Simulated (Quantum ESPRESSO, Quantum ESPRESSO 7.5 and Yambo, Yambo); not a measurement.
## A GW chain in Yambo: TlBr (Pm-3m)

Aim: the G0W0 gap of TlBr (Pm-3m) on PBE, step by step.

Main program and level: Quantum ESPRESSO 7.5 and Yambo 5.3.0; PBE and many-body steps on it, plane waves.

## (1) Starting point

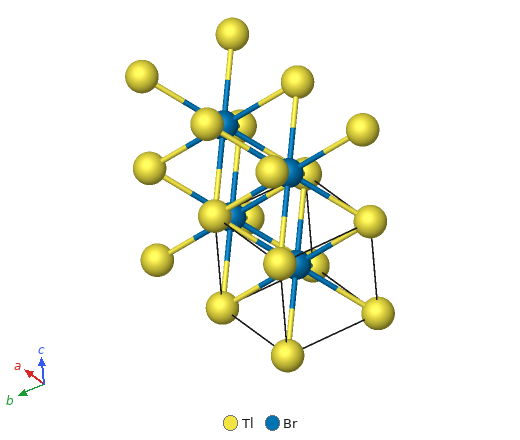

The starting structure, seen from a free direction (thallium yellow, bromine blue). 2×1×2 cells are drawn. Some periodic images of atoms are drawn too.

The cell and positions come from the Crystallography Open Database and are kept as given unless a step says otherwise. Spin-orbit coupling is left out unless a step names it.

## (2) Ground state

This step: Quantum ESPRESSO 7.5; DFT, PBE, plane waves, norm-conserving pseudopotentials.

The ground-state density comes first.

The input, pw.in:

```
&control
  calculation = 'scf'
  prefix = 'x'
  outdir = 'o'
  pseudo_dir = 'pseudo'
/
&system
  ibrav = 0
  nat = 2
  ntyp = 2
  ecutwfc = 76.0
  nbnd = 24
  force_symmorphic = .true.
/
&electrons
  conv_thr = 1e-10
  electron_maxstep = 80
  mixing_beta = 0.5
/
ATOMIC_SPECIES
  Tl 204.38 Tl.upf
  Br 79.904 Br.upf
CELL_PARAMETERS angstrom
  3.9800000000 0.0000000000 0.0000000000
  0.0000000000 3.9800000000 0.0000000000
  0.0000000000 0.0000000000 3.9800000000
ATOMIC_POSITIONS crystal
  Tl 0.0000000000 0.0000000000 0.0000000000
  Br 0.5000000000 0.5000000000 0.5000000000
K_POINTS automatic
  6 6 6 0 0 0
```

On the command line:

```bash
$ OMP_NUM_THREADS=1 mpirun -n 8 pw.x -nk 8 -in pw.in > pw.out
```

What it wrote:

```text
Program PWSCF v.7.5 starts

     This program is part of the open-source Quantum ESPRESSO suite
     for quantum simulation of materials; please cite
         "P. Giannozzi et al., J. Phys.:Condens. Matter 21 395502 (2009);
         "P. Giannozzi et al., J. Phys.:Condens. Matter 29 465901 (2017);
         "P. Giannozzi et al., J. Chem. Phys. 152 154105 (2020);
     in publications or presentations arising from this work. More details at
     Message from routine setup:
     using ibrav=0 with symmetry is DISCOURAGED, use correct ibrav instead

     G-vector sticks info

     bravais-lattice index     =            0
     lattice parameter (alat)  =       7.5211  a.u.
     unit-cell volume          =     425.4473 (a.u.)^3
     number of atoms/cell      =            2
     number of atomic types    =            2
     number of electrons       =        38.00
     number of Kohn-Sham states=           24
     kinetic-energy cutoff     =      76.0000  Ry
     charge density cutoff     =     304.0000  Ry
     scf convergence threshold =      1.0E-10
     mixing beta               =       0.5000
     number of iterations used =            8  plain     mixing
     Exchange-correlation= PBE
                           (   1   4   3   4   0   0   0)

     celldm(1)=   7.521110  celldm(2)=   0.000000  celldm(3)=   0.000000
     celldm(4)=   0.000000  celldm(5)=   0.000000  celldm(6)=   0.000000

     crystal axes: (cart. coord. in units of alat)
               a(1) = (   1.000000   0.000000   0.000000 )
               a(2) = (   0.000000   1.000000   0.000000 )
               a(3) = (   0.000000   0.000000   1.000000 )

     reciprocal axes: (cart. coord. in units 2 pi/alat)
               b(1) = (  1.000000  0.000000  0.000000 )
               b(2) = (  0.000000  1.000000  0.000000 )
               b(3) = (  0.000000  0.000000  1.000000 )
     Pseudo is Norm-conserving + core correction, Zval = 21.0
     Generated using ONCVPSP code by D. R. Hamann
     Using radial grid of 2026 points,  7 beta functions with:
     Pseudo is Norm-conserving + core correction, Zval = 17.0
     Generated using ONCVPSP code by D. R. Hamann
     Using radial grid of 1098 points,  6 beta functions with:
     Tl               21.00   204.38000     Tl( 1.00)
     Br               17.00    79.90400     Br( 1.00)

     48 Sym. Ops., with inversion, found

   Cartesian axes

     site n.     atom                  positions (alat units)
         1        Tl     tau(   1) = (   0.0000000   0.0000000   0.0000000  )
         2        Br     tau(   2) = (   0.5000000   0.5000000   0.5000000  )

     number of k points=    20
                       cart. coord. in units 2pi/alat
        k(    1) = (   0.0000000   0.0000000   0.0000000), wk =   0.0092593
        k(    2) = (   0.0000000   0.0000000   0.1666667), wk =   0.0555556
        k(    3) = (   0.0000000   0.0000000   0.3333333), wk =   0.0555556
        k(    4) = (   0.0000000   0.0000000  -0.5000000), wk =   0.0277778
        k(    5) = (   0.0000000   0.1666667   0.1666667), wk =   0.1111111
        k(    6) = (   0.0000000   0.1666667   0.3333333), wk =   0.2222222
        k(    7) = (   0.0000000   0.1666667  -0.5000000), wk =   0.1111111
        k(    8) = (   0.0000000   0.3333333   0.3333333), wk =   0.1111111
        k(    9) = (   0.0000000   0.3333333  -0.5000000), wk =   0.1111111
        k(   10) = (   0.0000000  -0.5000000  -0.5000000), wk =   0.0277778
     [... 8 further rows ...]
        k(   19) = (   0.3333333  -0.5000000  -0.5000000), wk =   0.0555556
        k(   20) = (  -0.5000000  -0.5000000  -0.5000000), wk =   0.0092593

     Dense  grid:    38089 G-vectors     FFT dimensions: (  45,  45,  45)

     Initial potential from superposition of free atoms

     starting charge      37.9950, renormalised to      38.0000
     Starting wfcs are   22 randomized atomic wfcs +    2 random wfcs

     per-process dynamical memory:    29.4 Mb

     Self-consistent Calculation

     iteration #  1     ecut=    76.00 Ry     beta= 0.50

     Threshold (ethr) on eigenvalues was too large:
     Diagonalizing with lowered threshold

     total energy              =    -652.97522500 Ry
     estimated scf accuracy    <       0.05541434 Ry

     iteration #  2     ecut=    76.00 Ry     beta= 0.50

     total energy              =    -652.98900771 Ry
     estimated scf accuracy    <       0.00389954 Ry

     iteration #  3     ecut=    76.00 Ry     beta= 0.50

     total energy              =    -652.98954197 Ry
     estimated scf accuracy    <       0.00048562 Ry

     iteration #  4     ecut=    76.00 Ry     beta= 0.50

     total energy              =    -652.98960030 Ry
     estimated scf accuracy    <       0.00001835 Ry

     iteration #  5     ecut=    76.00 Ry     beta= 0.50

     total energy              =    -652.98960397 Ry
     estimated scf accuracy    <       0.00000597 Ry

     iteration #  6     ecut=    76.00 Ry     beta= 0.50

     total energy              =    -652.98960468 Ry
     estimated scf accuracy    <       0.00000275 Ry

     iteration #  7     ecut=    76.00 Ry     beta= 0.50

     total energy              =    -652.98960528 Ry
     estimated scf accuracy    <       0.00000017 Ry

     iteration #  8     ecut=    76.00 Ry     beta= 0.50

     total energy              =    -652.98960531 Ry
     estimated scf accuracy    <          4.3E-10 Ry

     iteration #  9     ecut=    76.00 Ry     beta= 0.50

     End of self-consistent calculation

          k = 0.0000 0.0000 0.0000 (  4729 PWs)   bands (ev):

  -117.9295 -63.0348 -63.0348 -63.0348 -51.9405 -51.9405 -51.9405 -51.9401
   -51.9401  -6.2062  -2.5774  -2.5774  -2.4015  -2.4015  -2.4015   2.8811
     6.2296   6.2296   6.2296  14.5495  14.5495  14.7602  14.7602  14.7602

          k = 0.0000 0.0000 0.1667 (  4773 PWs)   bands (ev):

  -117.9295 -63.0349 -63.0348 -63.0348 -51.9405 -51.9405 -51.9405 -51.9401
   -51.9401  -6.1500  -2.5748  -2.5445  -2.4167  -2.4167  -2.4002   2.6523
     6.3442   6.3442   6.3873  12.7392  14.3884  14.3884  14.7214  16.0518

          k = 0.0000 0.0000 0.3333 (  4769 PWs)   bands (ev):

  -117.9295 -63.0351 -63.0348 -63.0348 -51.9405 -51.9405 -51.9405 -51.9401
   -51.9401  -6.0320  -2.5697  -2.4810  -2.4467  -2.4467  -2.3974   2.2095
     6.5925   6.5925   6.9390  10.5793  13.6595  13.6595  15.1843  18.3902

          k = 0.0000 0.0000-0.5000 (  4748 PWs)   bands (ev):

     [... further k-points ...]

     highest occupied, lowest unoccupied level (ev):     7.5293    9.3938

!    total energy              =    -652.98960531 Ry
     estimated scf accuracy    <          5.9E-11 Ry

     The total energy is the sum of the following terms:
     one-electron contribution =    -372.40857501 Ry
     hartree contribution      =     184.27711730 Ry
     xc contribution           =    -113.33962825 Ry
     ewald contribution        =    -351.51851935 Ry

     convergence has been achieved in   9 iterations

     XML data file, charge density, pseudopotentials, collected wavefunctions

=------------------------------------------------------------------------------=
   JOB DONE.
=------------------------------------------------------------------------------=
```

The job ended after 6.9 s (8 MPI ranks of Arm Neoverse V1, shared host; peak memory 0.56 GiB).

Numbers from this step:

- total energy: -8884.3762 eV
- gap: 1.865 eV
- k of the valence top: 0, 0, -0.5
- k of the conduction bottom: 0, 0, -0.5
- least direct gap: 1.865 eV

The gap is direct, at (0.000, 0.000, -0.500).

## (3) Bands along the symmetry lines

The cheap functional maps the bands first; the places of the edges decide which points the dearer methods must see.

The input, pw.in:

```
&control
  calculation = 'bands'
  prefix = 'x'
  outdir = 'o'
  pseudo_dir = 'pseudo'
/
&system
  ibrav = 0
  nat = 2
  ntyp = 2
  ecutwfc = 76.0
  nbnd = 25
  force_symmorphic = .true.
/
&electrons
  conv_thr = 1e-9
  electron_maxstep = 80
  diago_full_acc = .true.
  diago_thr_init = 5e-6
/
ATOMIC_SPECIES
  Tl 204.38 Tl.upf
  Br 79.904 Br.upf
CELL_PARAMETERS angstrom
  3.9800000000 0.0000000000 0.0000000000
  0.0000000000 3.9800000000 0.0000000000
  0.0000000000 0.0000000000 3.9800000000
ATOMIC_POSITIONS crystal
  Tl 0.0000000000 0.0000000000 0.0000000000
  Br 0.5000000000 0.5000000000 0.5000000000
K_POINTS crystal
  50
  0.00000000 0.00000000 0.00000000 1
  0.00000000 0.06250000 0.00000000 1
  0.00000000 0.12500000 0.00000000 1
  0.00000000 0.18750000 0.00000000 1
  0.00000000 0.25000000 0.00000000 1
  0.00000000 0.31250000 0.00000000 1
  0.00000000 0.37500000 0.00000000 1
  0.00000000 0.43750000 0.00000000 1
  0.00000000 0.50000000 0.00000000 1
  0.06250000 0.50000000 0.00000000 1
  0.12500000 0.50000000 0.00000000 1
  0.18750000 0.50000000 0.00000000 1
  0.25000000 0.50000000 0.00000000 1
  0.31250000 0.50000000 0.00000000 1
  0.37500000 0.50000000 0.00000000 1
  0.43750000 0.50000000 0.00000000 1
  0.50000000 0.50000000 0.00000000 1
  0.43750000 0.43750000 0.00000000 1
  0.37500000 0.37500000 0.00000000 1
  0.31250000 0.31250000 0.00000000 1
  0.25000000 0.25000000 0.00000000 1
  0.18750000 0.18750000 0.00000000 1
  0.12500000 0.12500000 0.00000000 1
  0.06250000 0.06250000 0.00000000 1
  0.00000000 0.00000000 0.00000000 1
  0.06250000 0.06250000 0.06250000 1
  0.12500000 0.12500000 0.12500000 1
  0.18750000 0.18750000 0.18750000 1
  0.25000000 0.25000000 0.25000000 1
  0.31250000 0.31250000 0.31250000 1
  0.37500000 0.37500000 0.37500000 1
  0.43750000 0.43750000 0.43750000 1
  0.50000000 0.50000000 0.50000000 1
  0.43750000 0.50000000 0.43750000 1
  0.37500000 0.50000000 0.37500000 1
  0.31250000 0.50000000 0.31250000 1
  0.25000000 0.50000000 0.25000000 1
  0.18750000 0.50000000 0.18750000 1
  0.12500000 0.50000000 0.12500000 1
  0.06250000 0.50000000 0.06250000 1
  0.00000000 0.50000000 0.00000000 1
  0.50000000 0.50000000 0.50000000 1
  0.50000000 0.50000000 0.43750000 1
  0.50000000 0.50000000 0.37500000 1
  0.50000000 0.50000000 0.31250000 1
  0.50000000 0.50000000 0.25000000 1
  0.50000000 0.50000000 0.18750000 1
  0.50000000 0.50000000 0.12500000 1
  0.50000000 0.50000000 0.06250000 1
  0.50000000 0.50000000 0.00000000 1
```

What it wrote:

```text
[banner, memory and clock lines left out]
Program PWSCF v.7.5 starts

     Atomic positions and unit cell read from directory:
     o/x.save/

     Message from routine setup:
     using ibrav=0 with symmetry is DISCOURAGED, use correct ibrav instead

     G-vector sticks info

     bravais-lattice index     =            0
     lattice parameter (alat)  =       7.5211  a.u.
     unit-cell volume          =     425.4473 (a.u.)^3
     number of atoms/cell      =            2
     number of atomic types    =            2
     number of electrons       =        38.00
     number of Kohn-Sham states=           25
     kinetic-energy cutoff     =      76.0000  Ry
     charge density cutoff     =     304.0000  Ry
     Exchange-correlation= PBE
                           (   1   4   3   4   0   0   0)

     celldm(1)=   7.521110  celldm(2)=   0.000000  celldm(3)=   0.000000
     celldm(4)=   0.000000  celldm(5)=   0.000000  celldm(6)=   0.000000

     crystal axes: (cart. coord. in units of alat)
               a(1) = (   1.000000   0.000000   0.000000 )
               a(2) = (   0.000000   1.000000   0.000000 )
               a(3) = (   0.000000   0.000000   1.000000 )

     reciprocal axes: (cart. coord. in units 2 pi/alat)
               b(1) = (  1.000000  0.000000  0.000000 )
               b(2) = (  0.000000  1.000000  0.000000 )
               b(3) = (  0.000000  0.000000  1.000000 )
     Pseudo is Norm-conserving + core correction, Zval = 21.0
     Generated using ONCVPSP code by D. R. Hamann
     Using radial grid of 2026 points,  7 beta functions with:
     Pseudo is Norm-conserving + core correction, Zval = 17.0
     Generated using ONCVPSP code by D. R. Hamann
     Using radial grid of 1098 points,  6 beta functions with:
     Tl               21.00   204.38000     Tl( 1.00)
     Br               17.00    79.90400     Br( 1.00)

     48 Sym. Ops., with inversion, found

   Cartesian axes

     site n.     atom                  positions (alat units)
         1        Tl     tau(   1) = (   0.0000000   0.0000000   0.0000000  )
         2        Br     tau(   2) = (   0.5000000   0.5000000   0.5000000  )

     number of k points=    50
                       cart. coord. in units 2pi/alat
        k(    1) = (   0.0000000   0.0000000   0.0000000), wk =   0.0400000
        k(    2) = (   0.0000000   0.0625000   0.0000000), wk =   0.0400000
        k(    3) = (   0.0000000   0.1250000   0.0000000), wk =   0.0400000
[...]
[... 38 further rows ...]
        k(   49) = (   0.5000000   0.5000000   0.0625000), wk =   0.0400000
        k(   50) = (   0.5000000   0.5000000   0.0000000), wk =   0.0400000

     Dense  grid:    38089 G-vectors     FFT dimensions: (  45,  45,  45)

     The potential is recalculated from file :
     o/x.save/charge-density

     Starting wfcs are   22 randomized atomic wfcs +    3 random wfcs

     Band Structure Calculation

     End of band structure calculation

          k = 0.0000 0.0000 0.0000 (  4729 PWs)   bands (ev):

  -117.9295 -63.0349 -63.0349 -63.0349 -51.9404 -51.9404 -51.9404 -51.9401
   -51.9401  -6.2062  -2.5775  -2.5775  -2.4015  -2.4015  -2.4015   2.8811
     6.2297   6.2297   6.2297  14.5495  14.5495  14.7602  14.7602  14.7602
    18.6878

          k = 0.0000 0.0625 0.0000 (  4773 PWs)   bands (ev):

[...]
18.9479

          k = 0.0000 0.1250 0.0000 (  4793 PWs)   bands (ev):

[...]
19.5717

[...]
k = 0.5000 0.5000 0.0625 (  4748 PWs)   bands (ev):

[...]
18.1731

          k = 0.5000 0.5000 0.0000 (  4780 PWs)   bands (ev):

[...]
-51.9400  -5.8570  -2.5048  -2.4448  -2.4448  -2.4054  -2.3498   3.7820
     4.6048   4.6048   6.8125  12.4037  12.4037  14.9207  15.2301  17.8770
    18.0509

     XML data file, pseudopotentials, collected wavefunctions
```

The job ended after 4.2 s (8 MPI ranks; peak memory 0.5 GiB).

This step gave:

```
gap                        : 1.864 eV
k of the valence top       : 0, 0.5, 0
k of the conduction bottom : 0, 0.5, 0
least direct gap           : 1.864 eV
```

The gap is 1.864 eV, as in the run before at this level.

Electronic bands along the path, in eV, zero at the top of the highest filled band:

```csv
point,band 16,band 17,band 18,band 19,band 20,band 21,band 22,band 23
Γ,-4.65,-1.30,-1.30,-1.30,7.02,7.02,7.23,7.23
X,-5.53,-0.80,-0.80,0.00,1.86,5.77,5.77,8.02
M,-3.75,-2.92,-2.92,-0.72,4.87,4.87,7.39,7.70
Γ,-4.65,-1.30,-1.30,-1.30,7.02,7.02,7.23,7.23
R,-2.75,-1.92,-1.92,-1.92,2.15,2.15,2.15,12.81
X,-5.53,-0.80,-0.80,0.00,1.86,5.77,5.77,8.02
jump to R,-2.75,-1.92,-1.92,-1.92,2.15,2.15,2.15,12.81
M,-3.75,-2.92,-2.92,-0.72,4.87,4.87,7.39,7.70
```

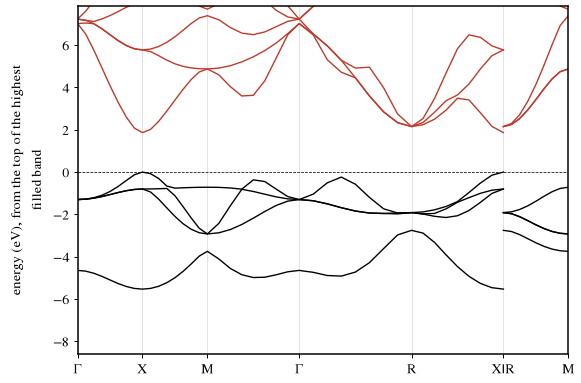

Electronic bands along the path; lines of filled and empty bands in two colours.

## (4) Empty states on the mesh, 4×4×4 mesh, 162 bands

The sums over transitions need many empty states on a uniform mesh; this step solves for them.

The input, pw.in:

```
&control
  calculation = 'nscf'
  prefix = 'x'
  outdir = 'o'
  pseudo_dir = 'pseudo'
/
&system
  ibrav = 0
  nat = 2
  ntyp = 2
  ecutwfc = 76.0
  nbnd = 162
  force_symmorphic = .true.
/
&electrons
  conv_thr = 1e-9
  electron_maxstep = 80
  diago_full_acc = .true.
  diago_thr_init = 5e-6
/
ATOMIC_SPECIES
  Tl 204.38 Tl.upf
  Br 79.904 Br.upf
CELL_PARAMETERS angstrom
  3.9800000000 0.0000000000 0.0000000000
  0.0000000000 3.9800000000 0.0000000000
  0.0000000000 0.0000000000 3.9800000000
ATOMIC_POSITIONS crystal
  Tl 0.0000000000 0.0000000000 0.0000000000
  Br 0.5000000000 0.5000000000 0.5000000000
K_POINTS automatic
  4 4 4 0 0 0
```

On the command line:

```bash
$ OMP_NUM_THREADS=1 mpirun -n 8 pw.x -nk 4 -in pw.in > pw.out
```

What it wrote:

```text
[banner, memory and clock lines left out]
Program PWSCF v.7.5 starts

     Atomic positions and unit cell read from directory:
     o/x.save/

     Message from routine setup:
     using ibrav=0 with symmetry is DISCOURAGED, use correct ibrav instead

     bravais-lattice index     =            0
     lattice parameter (alat)  =       7.5211  a.u.
     unit-cell volume          =     425.4473 (a.u.)^3
     number of atoms/cell      =            2
     number of atomic types    =            2
     number of electrons       =        38.00
     number of Kohn-Sham states=          162
     kinetic-energy cutoff     =      76.0000  Ry
     charge density cutoff     =     304.0000  Ry
     Exchange-correlation= PBE
                           (   1   4   3   4   0   0   0)

     celldm(1)=   7.521110  celldm(2)=   0.000000  celldm(3)=   0.000000
     celldm(4)=   0.000000  celldm(5)=   0.000000  celldm(6)=   0.000000

     crystal axes: (cart. coord. in units of alat)
               a(1) = (   1.000000   0.000000   0.000000 )
               a(2) = (   0.000000   1.000000   0.000000 )
               a(3) = (   0.000000   0.000000   1.000000 )

     reciprocal axes: (cart. coord. in units 2 pi/alat)
               b(1) = (  1.000000  0.000000  0.000000 )
               b(2) = (  0.000000  1.000000  0.000000 )
               b(3) = (  0.000000  0.000000  1.000000 )
     Pseudo is Norm-conserving + core correction, Zval = 21.0
     Generated using ONCVPSP code by D. R. Hamann
     Using radial grid of 2026 points,  7 beta functions with:
     Pseudo is Norm-conserving + core correction, Zval = 17.0
     Generated using ONCVPSP code by D. R. Hamann
     Using radial grid of 1098 points,  6 beta functions with:
     Tl               21.00   204.38000     Tl( 1.00)
     Br               17.00    79.90400     Br( 1.00)

     48 Sym. Ops., with inversion, found

   Cartesian axes

     site n.     atom                  positions (alat units)
         1        Tl     tau(   1) = (   0.0000000   0.0000000   0.0000000  )
         2        Br     tau(   2) = (   0.5000000   0.5000000   0.5000000  )

     number of k points=    10
                       cart. coord. in units 2pi/alat
        k(    1) = (   0.0000000   0.0000000   0.0000000), wk =   0.0312500
        k(    2) = (   0.0000000   0.0000000   0.2500000), wk =   0.1875000
        k(    3) = (   0.0000000   0.0000000  -0.5000000), wk =   0.0937500
[...]
k(    9) = (   0.2500000  -0.5000000  -0.5000000), wk =   0.1875000
        k(   10) = (  -0.5000000  -0.5000000  -0.5000000), wk =   0.0312500

     Dense  grid:    38089 G-vectors     FFT dimensions: (  45,  45,  45)

     The potential is recalculated from file :
     o/x.save/charge-density

     Starting wfcs are   22 randomized atomic wfcs +  140 random wfcs

     Band Structure Calculation

     End of band structure calculation

          k = 0.0000 0.0000 0.0000 (  4729 PWs)   bands (ev):

  -117.9295 -63.0349 -63.0349 -63.0349 -51.9404 -51.9404 -51.9404 -51.9401
   -51.9401  -6.2062  -2.5775  -2.5775  -2.4015  -2.4015  -2.4015   2.8811
     6.2297   6.2297   6.2297  14.5495  14.5495  14.7602  14.7602  14.7602
[...]
[... 9 further rows ...]
[...]
98.8887  99.0413

          k = 0.0000 0.0000 0.2500 (  4757 PWs)   bands (ev):

[...]
[... 9 further rows ...]
[...]
100.6591 100.6591

          k = 0.0000 0.0000-0.5000 (  4748 PWs)   bands (ev):

[...]
55.0355  55.1571  55.4642  56.1786  57.0943  57.7847  57.7847  59.0176
     [... 9 further rows ...]
    96.7059  97.5828  98.2717  98.3390  99.8343 100.0236 100.0237 100.1866
   100.1866 100.8100

          k = 0.0000 0.2500 0.2500 (  4741 PWs)   bands (ev):

     [... further k-points ...]

     highest occupied, lowest unoccupied level (ev):     7.5293    9.3938

     XML data file, pseudopotentials, collected wavefunctions
```

Run time: 13 s. Hardware: 8 MPI ranks; peak memory 0.64 GiB.

Numbers from this step:

```yaml
gap: 1.864 eV
k_of_the_valence_top: 0, 0, -0.5
k_of_the_conduction_bottom: 0, 0, -0.5
least_direct_gap: 1.864 eV
k_points_computed: 10
lowest_point_of_the_top_converged_band_above_the_valence_top: 91.5119 eV
```

On this mesh the gap is 1.864 eV.

[end of part 1 of 2]

[Paths, hosts, dates, memory and timing lines, banners, echoed tables and standing remarks are left out of the program output.]

[Logs are printed without paths, hosts, clocks, repeated set-up lines and the standing remarks that a program may print on its own settings, such as how far it seeks lower states.]

[Runs of the session that timed out or met a known fault of the program may be left out.]

[Hosts, paths, dates, database ids (printed as entryN), source tags and the programs' standing remarks are cut or masked in the printed files.]
